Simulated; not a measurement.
## Single-point calculation of CoSi2

The run: single-point calculation of CoSi2 (Amm2, 12 atoms in the cell). Method and program: DFT PBE, scalar-relativistic, plane waves, PAW, no spin polarisation.

The structure derives from an entry of the Crystallography Open Database. It belongs to a series of runs on one base structure; here: atom 1 (Co) moved +0.200 A towards its neighbour atom 2 (Co) at 3.790 A. Figures and captions count atoms from 1; the log counts them from 0 in places.

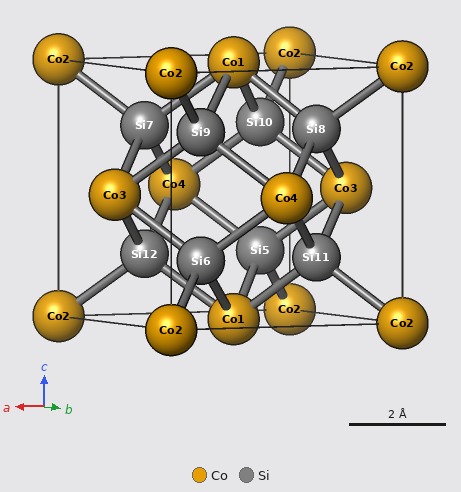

The structure (ball-and-stick view of the cell of the calculation, seen at an oblique angle; atoms are numbered from 1 in the order of the input).

Input:
```yaml
crystal:
  lattice:
    - [5.3598781157, 0.0, 0.0]
    - [0.0, -5.3598781157, 0.0]
    - [0.0, 0.0, -5.3598781157]
  atoms:
    - { symbol: Co, position: [0.4736148186, 0.4736148186, 1.0] }
    - { symbol: Co, position: [0.0, 0.0, 1.0] }
    - { symbol: Co, position: [0.0, 0.5, 0.5] }
    - { symbol: Co, position: [0.5, 0.0, 0.5] }
    - { symbol: Si, position: [0.25, 0.25, 0.25] }
    - { symbol: Si, position: [0.75, 0.75, 0.25] }
    - { symbol: Si, position: [0.75, 0.25, 0.75] }
    - { symbol: Si, position: [0.25, 0.75, 0.75] }
    - { symbol: Si, position: [0.75, 0.75, 0.75] }
    - { symbol: Si, position: [0.25, 0.25, 0.75] }
    - { symbol: Si, position: [0.25, 0.75, 0.25] }
    - { symbol: Si, position: [0.75, 0.25, 0.25] }
basis:
  ecutwfc: 420
kpoints:
  mp_grid: { grid: [10, 10, 10] }
hamiltonian:
  xc: pbe
scf:
  occupations: { method: gaussian, width: 0.15 }
output:
  forces: true
  stress: true
  eigenvalues: true
```

Machine: 1 thread of AMD EPYC (Zen 3), 32 GiB of memory available, shared host.

Command:
```bash
dft run input.yaml --threads 1 --pin off --max-ram 2560MiB --backend cpu --events-out ev --progress --plain --runs-dir out
```

What the program printed:
```
Engine: dft, x86_64-unknown-linux-gnu
Pseudopotentials: kind: paw
Pseudopotential: Co, paw, valence charge 17, recommended cutoff 420 eV (normal), Co.paw
Pseudopotential: Si, paw, valence charge 4, recommended cutoff 420 eV (normal), Si.paw
Functional definition: PBE
  parameter kappa = 0.804
  parameter beta = 0.06672455060314922
  exchange = pbe_x(kappa = kappa, mu = beta*pi^2/3)
  correlation = pbe_c(beta = beta)
Crystal: 12 atoms, lattice volume = 153.980 Å³
Basis set: ecut = 420 eV, 2969 PW (Γ), exchange–correlation on 72×72×72 points (8 copies of the dense FFT grid, shifted against one another)
Bands: 62, of which v1, the nominal top of the filled ones, is band 50 counted from 1 (49 counted from 0)
Symmetry: 4 space group operations
Space group: Amm2 (ITA 38), of the structure as read, at distance tolerance 5.4e-5 Å
k-points: 186 of 1000 (time reversal used)
Non-local potential: Co, projectors of the file, l = 0: 3, l = 1: 2, l = 2: 3, l = 3: 1
Non-local potential: Si, projectors of the file, l = 0: 2, l = 1: 2, l = 2: 2
PAW form: soft (Blöchl's): semilocal exchange-correlation on the pseudo side does not see the compensation charge
PAW one-centre angular grid: Co, 590 points (default); XC on 64 Gauss nodes
PAW one-centre angular grid: Si, 110 points (default); XC on 64 Gauss nodes
Initial density: superposition of atomic densities (neutral atoms: chi_scale 0, normalization atom), corrected by the library's trained network
Initial wavefunctions: pseudopotential atomic-orbital guess
Functional: x = pbe(κ = 0.804, μ = 0.2195149727645171), c = pbe(β = 0.06672455060314922)
SCF iter   1: F=—  HF=-25596.450525 eV  |F-HF|=—  |Δ(HF+E_count)|=         —  Δρ=4.92e-3  dr2=4.00e-2  ethr=1.77e-3  ⟨swp⟩=7.8  Hψ=49077  notcnv=0
preconditioner: auto → Kerker (q_TF=auto, 2.539 Å⁻¹)  [metal: Δε(μ)=0.005 eV  Ē_g=7.003 eV  σ=0.150 eV  W_gap=0.02  n_scr=32 (ndim 8)  ℏωp=24.7 eV  f_vac=0.003  D(μ)=4.13/eV (n_scr^D=26)]
SCF iter   2: F=—  HF=-25596.450478 eV  |F-HF|=—  |Δ(HF+E_count)|=   4.76e-5  Δρ=3.87e-3  dr2=2.68e-2  ethr=4.00e-5  ⟨swp⟩=2.0  Hψ=18135  notcnv=0  defer=1
SCF iter   3: F=—  HF=-25596.451626 eV  |F-HF|=—  |Δ(HF+E_count)|=   1.15e-3  Δρ=5.38e-3  dr2=2.79e-2  ethr=2.68e-5  ⟨swp⟩=2.0  Hψ=15660  notcnv=0  defer=1
SCF iter   4: F=—  HF=-25596.449426 eV  |F-HF|=—  |Δ(HF+E_count)|=   2.20e-3  Δρ=2.35e-3  dr2=5.34e-3  ethr=2.68e-5  ⟨swp⟩=1.0  Hψ=10608  notcnv=0  defer=1
SCF iter   5: F=—  HF=-25596.449139 eV  |F-HF|=—  |Δ(HF+E_count)|=   2.87e-4  Δρ=5.25e-4  dr2=3.20e-4  ethr=5.34e-6  ⟨swp⟩=1.8  Hψ=13013  notcnv=0  defer=1
SCF iter   6: F=—  HF=-25596.449149 eV  |F-HF|=—  |Δ(HF+E_count)|=   1.05e-5  Δρ=1.11e-4  dr2=1.59e-5  ethr=3.20e-7  ⟨swp⟩=2.0  Hψ=14491  notcnv=0  defer=1
SCF iter   7: F=—  HF=-25596.448871 eV  |F-HF|=—  |Δ(HF+E_count)|=   2.78e-4  Δρ=2.12e-5  dr2=6.32e-7  ethr=1.59e-8  ⟨swp⟩=2.1  Hψ=16121  notcnv=0  defer=1
SCF iter   8: F=—  HF=-25596.448872 eV  |F-HF|=—  |Δ(HF+E_count)|=   2.86e-7  Δρ=1.16e-5  dr2=1.58e-7  ethr=6.32e-10  ⟨swp⟩=2.0  Hψ=16951  notcnv=0  defer=1
SCF iter   9: F=-25596.448871 eV  HF=-25596.448872 eV  |F-HF|=7.92e-8  |Δ(HF+E_count)|=   3.35e-9  Δρ=8.99e-6  dr2=9.46e-8  ethr=1.00e-10  ⟨swp⟩=10.6  Hψ=46326  notcnv=0
SCF 1 converged in 9 iterations: F = -25596.448871 eV  dr2 = 9.46e-8
  greatest PAW one-centre occupation: 1.000 electrons in one spin orbital (limit 2), on the Co atom at site 3 (counted from 0), in its partial waves of l = 0
```

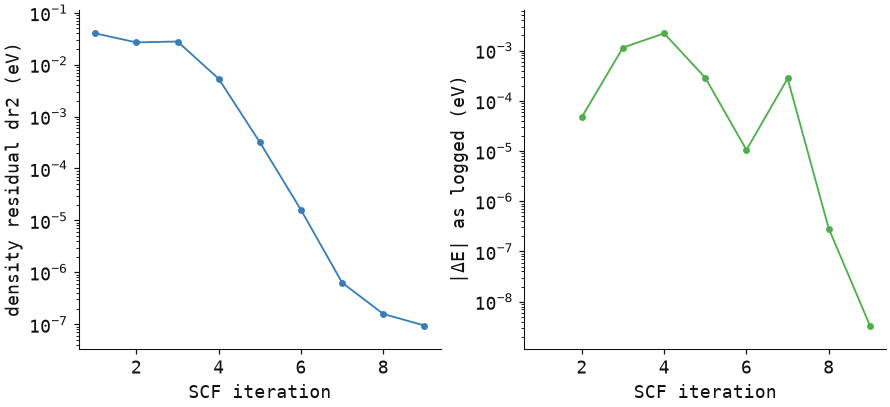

Convergence of the self-consistent field: density residual dr2 and size of the energy change against the SCF iteration. The residual falls almost steadily, with no more than small rises.

```
SCF converged after 9 iterations
Free energy (F): -25596.448871 eV
Harris-Foulkes:  -25596.448872 eV  (|F-HF|=7.92e-8)
Internal energy: -25596.402870 eV  (E = F + TS)
E sigma→0 (E₀):  -25596.425871 eV
Entropy (-TS):   -0.046002 eV (-3.833 meV/atom)
Fermi energy:    12.843882 eV
--- Per-component energies (eV) ---
  E_band       = -1139.958242
  E_kinetic    = 2190.341515
  E_local      = -16417.344618  (includes V_loc(G=0)·N_el)
  E_nonlocal   = 2006.035643
  E_hartree    = 7143.477704
  E_xc         = -1096.349919
  E_vxc        = -1220.928834  (∫ρ·V_xc dr)
  E_paw        = -10166.403684  (= ΣΔE_a)
  E_vpaw       = -1985.068365  (= ΣTr[D̂ρ^β])
  E_aug_tail   = 0.000575  (compensation charges beyond the density's cutoff)
  E_ewald      = -9256.160087
  E_smearing   = -0.046002  (= −TS)
  E_closure    = -0.000000  (closes the sum)
  Σ components = -25596.448871   (vs F -25596.448871, Δ=0.00e0)
--- Forces (eV/Å), atoms counted from 1 ---
  atom   1  Co     2.00974180    -2.00974180     0.00000000
  atom   2  Co    -0.19737579     0.19737579     0.00000000
  atom   3  Co    -0.20301724    -0.14011590     0.00000000
  atom   4  Co     0.14011590     0.20301724     0.00000000
  atom   5  Si    -0.57479407     0.57479407    -0.61912609
  atom   6  Si    -0.22259184     0.22259184     0.16979669
  atom   7  Si    -0.04253810     0.03482231    -0.00411396
  atom   8  Si    -0.03482231     0.04253810    -0.00411396
  atom   9  Si    -0.22259184     0.22259184    -0.16979669
  atom  10  Si    -0.57479407     0.57479407     0.61912609
  atom  11  Si    -0.03482231     0.04253810     0.00411396
  atom  12  Si    -0.04253810     0.03482231     0.00411396
  max |Σ_I F_I| component: 2.80e-5 eV/Å
--- Stress (GPa, compression-positive) ---
        0.843988      -0.874208       0.000000
       -0.874208       0.843988       0.000000
        0.000000       0.000000       1.084005
  P = ⅓ Tr σ = 0.9240 GPa (9.240 kbar)
--- Band table (eV; the first three rows and the last of 186) ---
  k-point 0: bands = ["-81.9068", "-81.9068", "-81.9018", "-81.8937", "-45.2266", "-45.2256", "-45.2249", "-45.2245", "-45.2226", "-45.2217", "-45.2207", "-45.2207", "-45.2207", "-45.2159", "-45.2133", "-45.2017", "-0.2725", "3.7910", "3.7947", "3.7959", "5.6489", "5.6545", "5.6683", "6.3998", "6.4173", "6.4177", "8.7416", "8.7491", "8.7772", "9.1534", "9.1710", "9.1843", "9.1860", "9.1928", "9.2035", "10.8111", "10.8984", "10.8994", "10.9010", "10.9074", "10.9294", "10.9359", "10.9451", "10.9469", "10.9596", "10.9847", "11.5196", "11.5255", "11.5261", "13.5629", "14.3956", "14.4205", "14.4740", "15.7172", "15.7330", "15.7639", "16.1398", "16.1821", "16.2726", "16.2982", "16.3736", "16.4149"]
  k-point 1: bands = ["-81.9068", "-81.9068", "-81.9019", "-81.8937", "-45.2266", "-45.2256", "-45.2249", "-45.2245", "-45.2226", "-45.2217", "-45.2208", "-45.2207", "-45.2207", "-45.2159", "-45.2133", "-45.2017", "-0.2218", "3.4440", "3.8302", "3.8350", "5.7022", "5.7072", "6.0696", "6.2652", "6.2817", "6.4572", "8.6616", "8.7204", "8.7799", "8.9536", "8.9670", "9.1367", "9.1586", "9.3142", "9.3152", "10.8296", "10.8905", "10.8930", "10.8989", "10.9164", "10.9570", "10.9695", "10.9924", "11.0202", "11.1147", "11.1162", "11.5075", "11.5570", "11.5574", "13.6349", "14.3779", "14.4911", "14.5423", "15.3543", "15.3708", "15.7767", "15.8816", "15.8987", "16.1074", "16.3673", "17.2414", "17.2415"]
  k-point 2: bands = ["-81.9068", "-81.9068", "-81.9019", "-81.8937", "-45.2266", "-45.2256", "-45.2249", "-45.2245", "-45.2226", "-45.2217", "-45.2209", "-45.2207", "-45.2207", "-45.2159", "-45.2133", "-45.2017", "-0.0701", "2.7892", "3.9468", "3.9518", "5.8424", "5.8508", "5.9341", "5.9509", "6.5743", "6.9014", "8.3972", "8.4142", "8.4435", "8.7865", "8.7985", "9.0715", "9.0882", "9.6174", "9.6316", "10.7416", "10.8245", "10.8596", "10.8995", "10.9367", "11.0161", "11.1191", "11.1993", "11.2129", "11.3184", "11.3449", "11.4664", "11.7097", "11.7103", "13.8065", "14.3077", "14.5625", "14.6105", "14.7132", "14.7397", "15.5077", "15.8014", "16.2770", "16.2954", "16.7073", "17.2047", "18.2655"]
  k-point 185: bands = ["-81.9069", "-81.9069", "-81.9019", "-81.8937", "-45.2269", "-45.2260", "-45.2244", "-45.2243", "-45.2225", "-45.2217", "-45.2215", "-45.2209", "-45.2201", "-45.2159", "-45.2133", "-45.2017", "3.0326", "3.0337", "3.0375", "3.0485", "3.5950", "3.6005", "3.6018", "3.6022", "9.2364", "9.2551", "9.2563", "9.2588", "9.2706", "9.2722", "9.2830", "9.2831", "10.6221", "10.6694", "10.6703", "10.6798", "11.1162", "11.1241", "11.1948", "11.2061", "11.2151", "11.2296", "11.2303", "11.2341", "12.3614", "12.3621", "12.3650", "12.3765", "12.4136", "12.4219", "12.4657", "12.5030", "15.4788", "15.4990", "15.5070", "15.5311", "16.2427", "16.2549", "16.2575", "16.2642", "16.2816", "16.2952"]
```

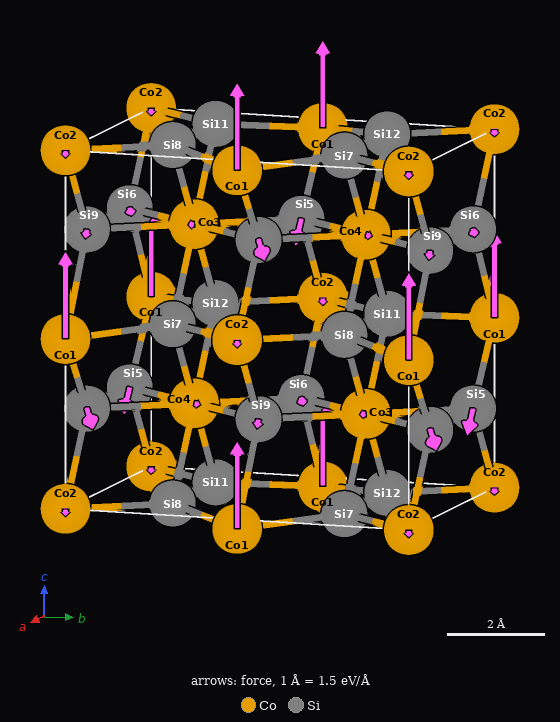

Forces on the atoms as pink arrows (ball-and-stick view of the cell 2 times as large as that of the calculation, set on its symmetry axes, seen slightly off an axis; atoms are numbered from 1 in the order of the input); the smallest are left out. The largest act on Co1 (2.84 eV/Å); Si5, Si10 (1.02 eV/Å). The geometry is not a stationary point of this energy.

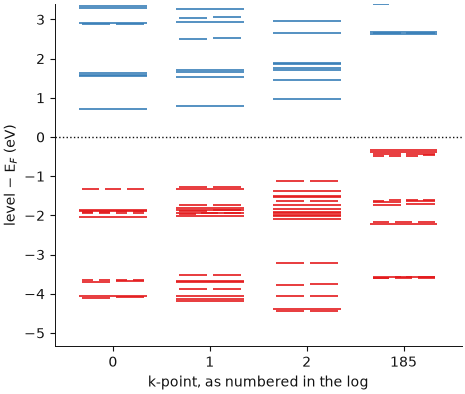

Kohn–Sham levels near the Fermi level (dotted) at the few k-points that the log prints; levels within 0.02 eV of each other stand side by side. The system is metallic on the full mesh.

Results in brief:

| quantity | value |
| --- | --- |
| outcome | converged |
| space group (tolerance 0.01 Å) | Amm2 (38) |
| electrons treated | 100 |
| free energy | −25596.4489 eV |
| Fermi energy | 12.844 eV |
| gap on the k-point mesh | none (metallic) |
| pressure | 0.92 GPa |
| largest force (length of the vector) | 2.842 eV/Å |
| wall time | 2 min |
| peak memory | 1.4 GiB |

Remarks:

The run has no spin polarisation, so a magnetic state may lie lower.
